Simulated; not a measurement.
# Heat capacity of Rb from its phonons

Rb, cubic, space group Im3̄m (No. 229), with a = 5.555 Å. The phonons behind the curve were computed with PBE by density-functional perturbation theory on 4 × 4 × 4 wavevectors.

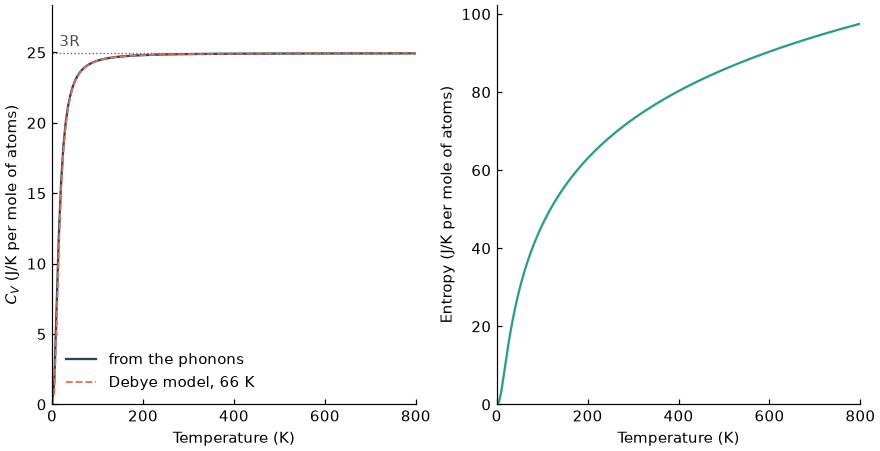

At 300 K the heat capacity is 24.9 J/K per mole of atoms, 100 % of the classical 3R = 24.9. It passes half of the classical value at 16 K. The highest phonon frequency is 52 cm⁻¹, which corresponds to 75 K: far below that temperature the stiffest modes are hardly excited. The dashed line is a Debye model with 66 K, taken from the second moment of the spectrum. It departs most near 10 K, where it is 1.4 J/K lower than the sum over the computed modes. The vibrational entropy at 300 K is 73.1 J/K per mole of atoms. The calculation is harmonic and at constant volume, so a measured heat capacity at constant pressure lies somewhat higher at high temperature.

Measured cost: 8.9 min on 4 threads of Arm Neoverse N1, shared host (DFPT phonons and electron-phonon coupling, PBE, Rb, 1 atom, k-mesh 12×12×12, cutoff 544.2 eV, q-mesh 4×4×4).
